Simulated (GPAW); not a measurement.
# A GW run on RbBr (Fm-3m) in GPAW, with inputs changed

What do changed inputs do to GW on RbBr (Fm-3m)?

Calculated with GPAW 26.7.0; PBE and many-body steps on it, plane waves.

The database entry behind the starting cell differs from later determinations by our own check (about 0.5 % short), so it need not match the best structure at ambient conditions.

## (1) The structure

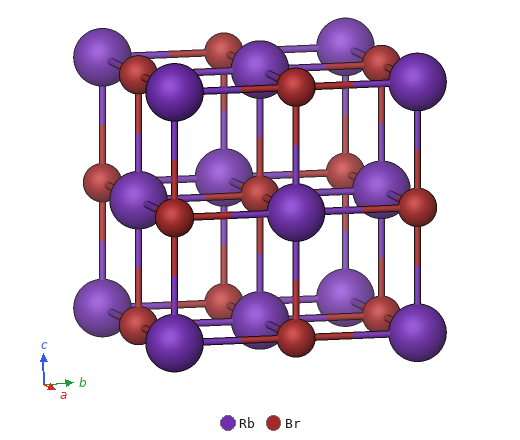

Start, viewed slightly off an axis; rubidium purple, bromine red. This picture shows the conventional cell, with its axes. Some periodic images of atoms are drawn too.

As a file:

```xyz
2
Lattice="0.0000 3.4270 3.4270 3.4270 0.0000 3.4270 3.4270 3.4270 0.0000" Properties=species:S:1:pos:R:3 pbc="T T T"
Rb    0.0000    0.0000    0.0000
Br    3.4270    3.4270    3.4270
```

The cell and positions come from the Crystallography Open Database and are kept as given unless a step says otherwise.

## (2) Base

This step: GPAW 26.7.0; G0W0 on PBE, plane waves, PAW.

Now the one-shot GW correction: screening in the RPA, then the self-energy of the levels asked for.

Contents of run.py:

```python
import json
import numpy as np
from gpaw.mpi import world
from gpaw.response.g0w0 import G0W0

gw = G0W0('full.gpw',
    filename='gw',
    kpts=[0],
    bands=(6, 10),
    ecut=80,
    nbands=130,
    integrate_gamma='WS',
    ppa=True)
gw.calculate()
res = {mode: {k: v for k, v in r.items() if k != 'sigma_eskwn'}
       for mode, r in gw.all_results.items()}

if world.rank == 0:
    with open('result.json', 'w') as f:
        json.dump(res, f, default=lambda x: x.tolist())
```

The run is started by

```bash
mpirun -n 4 gpaw python run.py
```

Numbers of over 12 decimals in the logs are rounded to 6 here.

What it wrote:

```text
Using integrator: PointIntegrator
FrequencyGridDescriptor(from 0.000+0.000j to 0.000+27.211j eV, 2 points)
Nonperiodic BCs:  [False False False]
Using integrator: PointIntegrator
FrequencyGridDescriptor(from 0.000+0.000j to 0.000+27.211j eV, 2 points)
Nonperiodic BCs:  [False False False]
  ___  _ _ _
 |   || | | |
 | | || | | |
 |__ ||_____|
 |___|

BZ k-points: Symmetries present (total): 48

  [... matrices ...]
64 k-points: 4 x 4 x 4 Monkhorst-Pack grid + [1/8,1/8,1/8]
8 k-points in the irreducible part of the Brillouin zone
       k-points in crystal coordinates                weights
   0:     0.00000000    0.00000000    0.00000000          1/64
   1:     0.25000000    0.25000000    0.00000000          6/64
   2:     0.25000000    0.25000000    0.25000000          8/64
   3:     0.50000000    0.25000000   -0.25000000          6/64
   4:     0.50000000    0.25000000    0.25000000         12/64
   5:     0.50000000    0.50000000    0.00000000          3/64
   6:     0.50000000    0.50000000    0.25000000         24/64
   7:     0.50000000    0.50000000    0.50000000          4/64

Distributing spins, k-points and bands (1 x 1 x 4) over 4 processes
Number of blocks: 1

Quasi particle states:
k-points (IBZ indices): [0]
Band range: (6, 10)
  [... matrices ...]
Computational parameters:
Plane wave cut-off: 80 eV
Number of bands: 130
Coulomb cutoff: None
Broadening: 0.1 eV

fxc modes: GW
Kernel: RPA
Using Godby-Needs plasmon-pole approximation:
  Fitting energy: i*E0, E0 = 1.000 Hartree
Summing all q:

Calculating screened Coulomb potential
No Coulomb truncation
FrequencyGridDescriptor(from 0.000+0.000j to 0.000+27.211j eV, 2 points)
Removing empty qpoint cache files...

Calculating chi0 body with:
    Ground state adapter containing:
    Number of spins: 1
    Number of kpoints: 64
    Number of irreducible kpoints: 8
    Number of completely occupied states: 8
    Number of partially occupied states: 8
    Occupied states memory: 1.6875 M / cpu

    Linear response parametrization:
    q_c: [0.0, 0.0, 0.0]
    Number of frequency points: 2
    Planewave cutoff: 80.0
    Number of bands: 130
    Number of planewaves: 137
    Broadening (eta): 1e-06
    comm.size: 4
    kncomm.size: 4
    blockcomm.size: 1

    Memory estimate of potentially large arrays:
        chi0_wGG: 0.572784 M / cpu
Integrating chi0 body.

Symmetries of q_c:
    Direct symmetries (Uq -> q): 48
    Indirect symmetries (TUq -> q): 0
In total 48 allowed symmetries.

  [... matrices ...]
8 groups of equivalent kpoints. 87.5% reduction.

Integral kind: response function
Integrating chi0 head and wings.

Symmetries of q_c:
    Direct symmetries (Uq -> q): 48
    Indirect symmetries (TUq -> q): 0
In total 48 allowed symmetries.

  [... matrices ...]
8 groups of equivalent kpoints. 87.5% reduction.

Integral kind: response function wings

Calculating chi0 body with:
    Ground state adapter containing:
    Number of spins: 1
    Number of kpoints: 64
    Number of irreducible kpoints: 8
    Number of completely occupied states: 8
    Number of partially occupied states: 8
    Occupied states memory: 1.6875 M / cpu

    Linear response parametrization:
    q_c: [0.25, 0.25, 0.0]
[... the further q-points ...]

Results:
f:      Occupation numbers
eps:     KS-eigenvalues [eV]
vxc:     KS vxc [eV]
exx:     Exact exchange [eV]
sigma:   Self-energies [eV]
dsigma:  Self-energy derivatives
Z:       Renormalization factors
qp:      QP-energies [eV]

k-point 0 (0): (0.000, 0.000, 0.000)                GW
band       f     eps     vxc     exx   sigma  dsigma       Z      qp
                                                                   GW
   6   1.000  -0.082 -15.451 -19.335   1.813  -0.215   0.823  -1.787
   7   1.000  -0.082 -15.451 -19.335   1.813  -0.215   0.823  -1.787
   8   0.000   4.286  -7.670  -4.190  -2.800  -0.142   0.876   4.881
   9   0.000   7.203  -7.950  -3.803  -2.903  -0.145   0.873   8.289
```

Wall time 27 s (4 MPI ranks of Arm Neoverse V1, shared host); peak memory 1.1 GiB; 1.8 min of CPU time.

This step gave:

```
G0W0 gap on the points computed              : 6.668 eV
least direct G0W0 gap on the computed points : 6.668 eV
Z at the valence top                         : 0.8228
Z at the conduction bottom                   : 0.8760
starting gap on the mesh                     : 4.368 eV
k of the valence top                         : 0, 0, 0
k of the conduction bottom                   : 0, 0, 0
```

The gap on the mesh goes from 4.37 eV to 6.67 eV, a correction of +2.30 eV.

## (3) Low response cutoff

Edit run.py of step 2 so:

```diff
@@ -9,3 +9,3 @@
     bands=(6, 10),
-    ecut=80,
+    ecut=30,
     nbands=130,
```

The run is started by

```bash
mpirun -n 4 gpaw python run.py
```

What it wrote:

```text
Using integrator: PointIntegrator
FrequencyGridDescriptor(from 0.000+0.000j to 0.000+27.211j eV, 2 points)
Nonperiodic BCs:  [False False False]
Using integrator: PointIntegrator
FrequencyGridDescriptor(from 0.000+0.000j to 0.000+27.211j eV, 2 points)
Nonperiodic BCs:  [False False False]
  ___  _ _ _
 |   || | | |
 | | || | | |
 |__ ||_____|
 |___|

BZ k-points: Symmetries present (total): 48

  [... matrices ...]
64 k-points: 4 x 4 x 4 Monkhorst-Pack grid + [1/8,1/8,1/8]
8 k-points in the irreducible part of the Brillouin zone
       k-points in crystal coordinates                weights
   0:     0.00000000    0.00000000    0.00000000          1/64
   1:     0.25000000    0.25000000    0.00000000          6/64
   2:     0.25000000    0.25000000    0.25000000          8/64
[...]
6:     0.50000000    0.50000000    0.25000000         24/64
   7:     0.50000000    0.50000000    0.50000000          4/64

Distributing spins, k-points and bands (1 x 1 x 4) over 4 processes
Number of blocks: 1

Quasi particle states:
k-points (IBZ indices): [0]
Band range: (6, 10)
  [... matrices ...]
Computational parameters:
Plane wave cut-off: 30 eV
Number of bands: 130
Coulomb cutoff: None
Broadening: 0.1 eV

fxc modes: GW
Kernel: RPA
Using Godby-Needs plasmon-pole approximation:
  Fitting energy: i*E0, E0 = 1.000 Hartree
Summing all q:

Calculating screened Coulomb potential
No Coulomb truncation
FrequencyGridDescriptor(from 0.000+0.000j to 0.000+27.211j eV, 2 points)
Removing empty qpoint cache files...

Calculating chi0 body with:
    Ground state adapter containing:
    Number of spins: 1
    Number of kpoints: 64
    Number of irreducible kpoints: 8
    Number of completely occupied states: 8
    Number of partially occupied states: 8
    Occupied states memory: 1.6875 M / cpu

    Linear response parametrization:
    q_c: [0.0, 0.0, 0.0]
    Number of frequency points: 2
    Planewave cutoff: 30.0
    Number of bands: 130
    Number of planewaves: 27
    Broadening (eta): 1e-06
    comm.size: 4
    kncomm.size: 4
    blockcomm.size: 1

    Memory estimate of potentially large arrays:
        chi0_wGG: 0.022247 M / cpu
Integrating chi0 body.

Symmetries of q_c:
    Direct symmetries (Uq -> q): 48
    Indirect symmetries (TUq -> q): 0
In total 48 allowed symmetries.

  [... matrices ...]
8 groups of equivalent kpoints. 87.5% reduction.

Integral kind: response function
Integrating chi0 head and wings.

Symmetries of q_c:
    Direct symmetries (Uq -> q): 48
    Indirect symmetries (TUq -> q): 0
In total 48 allowed symmetries.

  [... matrices ...]
8 groups of equivalent kpoints. 87.5% reduction.

Integral kind: response function wings

Calculating chi0 body with:
    Ground state adapter containing:
    Number of spins: 1
    Number of kpoints: 64
    Number of irreducible kpoints: 8
    Number of completely occupied states: 8
    Number of partially occupied states: 8
    Occupied states memory: 1.6875 M / cpu

    Linear response parametrization:
[... the further q-points ...]

Results:
f:      Occupation numbers
eps:     KS-eigenvalues [eV]
vxc:     KS vxc [eV]
exx:     Exact exchange [eV]
sigma:   Self-energies [eV]
dsigma:  Self-energy derivatives
Z:       Renormalization factors
qp:      QP-energies [eV]

k-point 0 (0): (0.000, 0.000, 0.000)                GW
band       f     eps     vxc     exx   sigma  dsigma       Z      qp
                                                                   GW
   6   1.000  -0.082 -15.451 -19.335   2.085  -0.208   0.828  -1.573
   7   1.000  -0.082 -15.451 -19.335   2.085  -0.208   0.828  -1.573
   8   0.000   4.286  -7.670  -4.190  -2.908  -0.141   0.876   4.787
   9   0.000   7.203  -7.950  -3.803  -2.960  -0.145   0.874   8.239
```

It took 22 s on 4 MPI ranks; peak memory 1.1 GiB.

This step gave:

```yaml
g0w0_gap_on_the_points_computed: 6.360 eV
least_direct_g0w0_gap_on_the_computed_points: 6.360 eV
z_at_the_valence_top: 0.8280
z_at_the_conduction_bottom: 0.8761
starting_gap_on_the_mesh: 4.368 eV
k_of_the_valence_top: 0, 0, 0
k_of_the_conduction_bottom: 0, 0, 0
```

## (4) Wider window of levels

Edit run.py of step 3 so:

```diff
@@ -8,4 +8,4 @@
     kpts=[0],
-    bands=(6, 10),
-    ecut=30,
+    bands=(2, 12),
+    ecut=80,
     nbands=130,
```

The run is started by

```bash
mpirun -n 4 gpaw python run.py
```

What it wrote:

```text
Using integrator: PointIntegrator
FrequencyGridDescriptor(from 0.000+0.000j to 0.000+27.211j eV, 2 points)
Nonperiodic BCs:  [False False False]
Using integrator: PointIntegrator
FrequencyGridDescriptor(from 0.000+0.000j to 0.000+27.211j eV, 2 points)
Nonperiodic BCs:  [False False False]
  ___  _ _ _
 |   || | | |
 | | || | | |
 |__ ||_____|
 |___|

BZ k-points: Symmetries present (total): 48

  [... matrices ...]
64 k-points: 4 x 4 x 4 Monkhorst-Pack grid + [1/8,1/8,1/8]
8 k-points in the irreducible part of the Brillouin zone
[...]
sigma:   Self-energies [eV]
dsigma:  Self-energy derivatives
Z:       Renormalization factors
qp:      QP-energies [eV]

k-point 0 (0): (0.000, 0.000, 0.000)                GW
band       f     eps     vxc     exx   sigma  dsigma       Z      qp
                                                                   GW
   2   1.000  -8.578 -19.041 -24.760   2.640  -0.165   0.858 -11.222
   3   1.000  -8.578 -19.041 -24.760   2.640  -0.165   0.858 -11.222
   4   1.000  -8.578 -19.041 -24.760   2.640  -0.165   0.858 -11.222
[...]
10   0.000   7.203  -7.950  -3.803  -2.903  -0.145   0.873   8.289
  11   0.000   7.203  -7.950  -3.803  -2.903  -0.145   0.873   8.289
```

Wall time 36 s (4 MPI ranks); peak memory 1.1 GiB; 2.4 min of CPU time.

This step gave:

| Quantity | Value |
| --- | --- |
| G0W0 gap on the points computed | 6.668 eV |
| least direct G0W0 gap on the computed points | 6.668 eV |
| starting gap on the mesh | 4.368 eV |
| k of the valence top | 0, 0, 0 |
| k of the conduction bottom | 0, 0, 0 |

Against G0W0 in GPAW (4×4×4 mesh, 130 bands, screening to 80 eV, Godby-Needs plasmon pole), the gap moves by +0.000 eV.

## (5) Fewer bands

Edit run.py of step 4 so:

```diff
@@ -8,5 +8,5 @@
     kpts=[0],
-    bands=(2, 12),
+    bands=(6, 10),
     ecut=80,
-    nbands=130,
+    nbands=28,
     integrate_gamma='WS',
```

The run is started by

```bash
mpirun -n 4 gpaw python run.py
```

What it wrote:

```text
Using integrator: PointIntegrator
FrequencyGridDescriptor(from 0.000+0.000j to 0.000+27.211j eV, 2 points)
Nonperiodic BCs:  [False False False]
Using integrator: PointIntegrator
FrequencyGridDescriptor(from 0.000+0.000j to 0.000+27.211j eV, 2 points)
Nonperiodic BCs:  [False False False]
  ___  _ _ _
 |   || | | |
 | | || | | |
 |__ ||_____|
 |___|

BZ k-points: Symmetries present (total): 48

  [... matrices ...]
64 k-points: 4 x 4 x 4 Monkhorst-Pack grid + [1/8,1/8,1/8]
8 k-points in the irreducible part of the Brillouin zone
       k-points in crystal coordinates                weights
   0:     0.00000000    0.00000000    0.00000000          1/64
   1:     0.25000000    0.25000000    0.00000000          6/64
   2:     0.25000000    0.25000000    0.25000000          8/64
[...]
6:     0.50000000    0.50000000    0.25000000         24/64
   7:     0.50000000    0.50000000    0.50000000          4/64

Distributing spins, k-points and bands (1 x 1 x 4) over 4 processes
Number of blocks: 1

Quasi particle states:
k-points (IBZ indices): [0]
Band range: (6, 10)
  [... matrices ...]
Computational parameters:
Plane wave cut-off: 80 eV
Number of bands: 28
Coulomb cutoff: None
Broadening: 0.1 eV

fxc modes: GW
Kernel: RPA
Using Godby-Needs plasmon-pole approximation:
  Fitting energy: i*E0, E0 = 1.000 Hartree
Summing all q:

Calculating screened Coulomb potential
No Coulomb truncation
FrequencyGridDescriptor(from 0.000+0.000j to 0.000+27.211j eV, 2 points)
Removing empty qpoint cache files...

Calculating chi0 body with:
    Ground state adapter containing:
    Number of spins: 1
    Number of kpoints: 64
    Number of irreducible kpoints: 8
    Number of completely occupied states: 8
    Number of partially occupied states: 8
    Occupied states memory: 1.6875 M / cpu

    Linear response parametrization:
    q_c: [0.0, 0.0, 0.0]
    Number of frequency points: 2
    Planewave cutoff: 80.0
    Number of bands: 28
    Number of planewaves: 137
    Broadening (eta): 1e-06
    comm.size: 4
    kncomm.size: 4
    blockcomm.size: 1

    Memory estimate of potentially large arrays:
        chi0_wGG: 0.572784 M / cpu
Integrating chi0 body.

Symmetries of q_c:
    Direct symmetries (Uq -> q): 48
    Indirect symmetries (TUq -> q): 0
In total 48 allowed symmetries.

  [... matrices ...]
8 groups of equivalent kpoints. 87.5% reduction.

Integral kind: response function
Integrating chi0 head and wings.

Symmetries of q_c:
    Direct symmetries (Uq -> q): 48
    Indirect symmetries (TUq -> q): 0
In total 48 allowed symmetries.

  [... matrices ...]
8 groups of equivalent kpoints. 87.5% reduction.

Integral kind: response function wings

Calculating chi0 body with:
    Ground state adapter containing:
    Number of spins: 1
    Number of kpoints: 64
    Number of irreducible kpoints: 8
    Number of completely occupied states: 8
    Number of partially occupied states: 8
    Occupied states memory: 1.6875 M / cpu

    Linear response parametrization:
[... the further q-points ...]

Results:
f:      Occupation numbers
eps:     KS-eigenvalues [eV]
vxc:     KS vxc [eV]
exx:     Exact exchange [eV]
sigma:   Self-energies [eV]
dsigma:  Self-energy derivatives
Z:       Renormalization factors
qp:      QP-energies [eV]

k-point 0 (0): (0.000, 0.000, 0.000)                GW
band       f     eps     vxc     exx   sigma  dsigma       Z      qp
                                                                   GW
   6   1.000  -0.082 -15.451 -19.335   2.467  -0.216   0.822  -1.248
   7   1.000  -0.082 -15.451 -19.335   2.467  -0.216   0.822  -1.248
   8   0.000   4.286  -7.670  -4.190  -2.354  -0.134   0.882   5.279
   9   0.000   7.203  -7.950  -3.803  -2.221  -0.134   0.881   8.900
```

Run time: 10 s. Hardware: 4 MPI ranks; peak memory 0.93 GiB; 40 s of CPU time.

This step gave:

* G0W0 gap on the points computed: 6.527 eV
* least direct G0W0 gap on the computed points: 6.527 eV
* Z at the valence top: 0.8222
* Z at the conduction bottom: 0.8817
* starting gap on the mesh: 4.368 eV
* k of the valence top: 0, 0, 0
* k of the conduction bottom: 0, 0, 0

## (6) Fit frequency of the plasmon pole

Edit run.py of step 5 so:

```diff
@@ -10,5 +10,6 @@
     ecut=80,
-    nbands=28,
+    nbands=130,
     integrate_gamma='WS',
-    ppa=True)
+    ppa=True,
+    E0=5.0)
 gw.calculate()
```

The run is started by

```bash
mpirun -n 4 gpaw python run.py
```

What it wrote:

```text
Using integrator: PointIntegrator
FrequencyGridDescriptor(from 0.000+0.000j to 0.000+5.000j eV, 2 points)
Nonperiodic BCs:  [False False False]
Using integrator: PointIntegrator
FrequencyGridDescriptor(from 0.000+0.000j to 0.000+5.000j eV, 2 points)
Nonperiodic BCs:  [False False False]
  ___  _ _ _
 |   || | | |
 | | || | | |
 |__ ||_____|
 |___|

BZ k-points: Symmetries present (total): 48

  [... matrices ...]
64 k-points: 4 x 4 x 4 Monkhorst-Pack grid + [1/8,1/8,1/8]
8 k-points in the irreducible part of the Brillouin zone
[...]
Results:
f:      Occupation numbers
eps:     KS-eigenvalues [eV]
vxc:     KS vxc [eV]
exx:     Exact exchange [eV]
sigma:   Self-energies [eV]
dsigma:  Self-energy derivatives
Z:       Renormalization factors
qp:      QP-energies [eV]

k-point 0 (0): (0.000, 0.000, 0.000)                GW
band       f     eps     vxc     exx   sigma  dsigma       Z      qp
                                                                   GW
   6   1.000  -0.082 -15.451 -19.335   1.917  -0.251   0.800  -1.656
   7   1.000  -0.082 -15.451 -19.335   1.917  -0.251   0.800  -1.656
   8   0.000   4.286  -7.670  -4.190  -2.652  -0.174   0.852   4.991
   9   0.000   7.203  -7.950  -3.803  -2.774  -0.181   0.847   8.365
```

It took 28 s on 4 MPI ranks; peak memory 1.1 GiB; 1.8 min of CPU time.

Numbers from this step:

```
G0W0 gap on the points computed              : 6.647 eV
least direct G0W0 gap on the computed points : 6.647 eV
starting gap on the mesh                     : 4.368 eV
k of the valence top                         : 0, 0, 0
k of the conduction bottom                   : 0, 0, 0
```

Against G0W0 in GPAW (4×4×4 mesh, 130 bands, screening to 80 eV, Godby-Needs plasmon pole), the gap moves by −0.022 eV.

[end of part 1 of 2]

[Paths, hosts, dates, memory and timing lines, banners, echoed tables and standing remarks are left out of the program output.]

[Logs are printed without paths, hosts, clocks, repeated set-up lines and the standing remarks that a program may print on its own settings, such as how far it seeks lower states.]

[Runs of the session that timed out or met a known fault of the program may be left out.]

[Hosts, paths, dates, database ids (printed as entryN), source tags and the programs' standing remarks are cut or masked in the printed files.]
